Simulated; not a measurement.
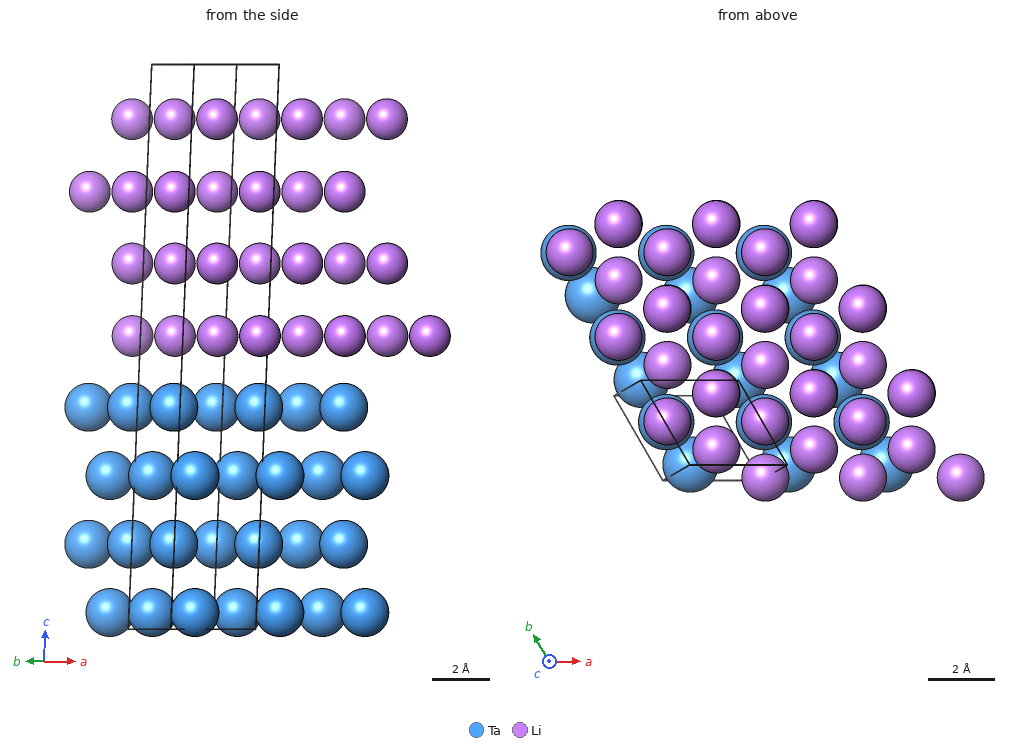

A spheres-only picture of a periodic stack of two materials, seen from the side and from above; the box is the simulation cell in a reduced setting, and 3×3 cells are drawn in the plane (a layer on the cell's face shows at both ends).

Give the two components and their Miller indices.

Ta (1 1 1) (Fm-3m, 4 atoms) and Li (1 1 1) (Fm-3m, 4 atoms).

Give the in-plane cell and the period of the stack.

The in-plane vectors are 2.99 and 2.99 Å long, those of Ta, to which Li is strained; the stack repeats after 19.8 Å.

The atoms and the stacking vector were relaxed with DFT PBE, scalar-relativistic, plane waves, PAW, the in-plane cell held. The two parents, named as they started, are listed structures, not always the stable forms, and thin layers can change their stacking on relaxation.

The PBE cell relaxation behind this (8 atoms in its input) took 7.3 min (wall time) on one thread of virtual AMD Turin (Zen 5), with a peak memory of 0.71 GiB. The host was shared, and the program was a development build.
